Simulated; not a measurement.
# Atoms in AgAu₃

AgAu₃ (space group Pm3̄m, No. 221), a = 4.033 Å. Cell and atoms were relaxed with LDA.

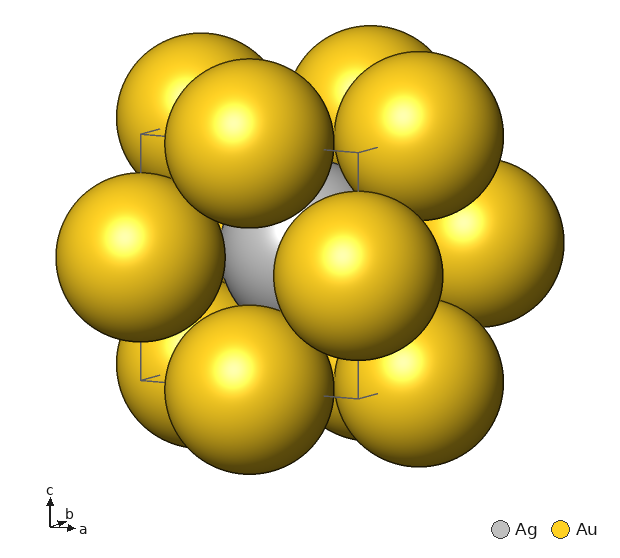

Balls are drawn so that nearest neighbours touch.

Each Ag has twelve Au neighbours, 2.85 Å away, at the corners of a regular cuboctahedron. Each Au has eight Au and four Ag neighbours, 2.85 Å away, at the corners of a regular cuboctahedron.

With 1 formula unit in a cell of 65.6 Å³ the density is 17.69 g/cm³. The run says nothing on whether this crystal structure is the stable one.

Cost of the run (cell relaxation, LDA, AgAu3, 4 atoms, k-mesh 9×9×9, cutoff 420 eV): 11 s of wall time on 1 thread of AMD EPYC 9R45 (Zen 5), shared host.
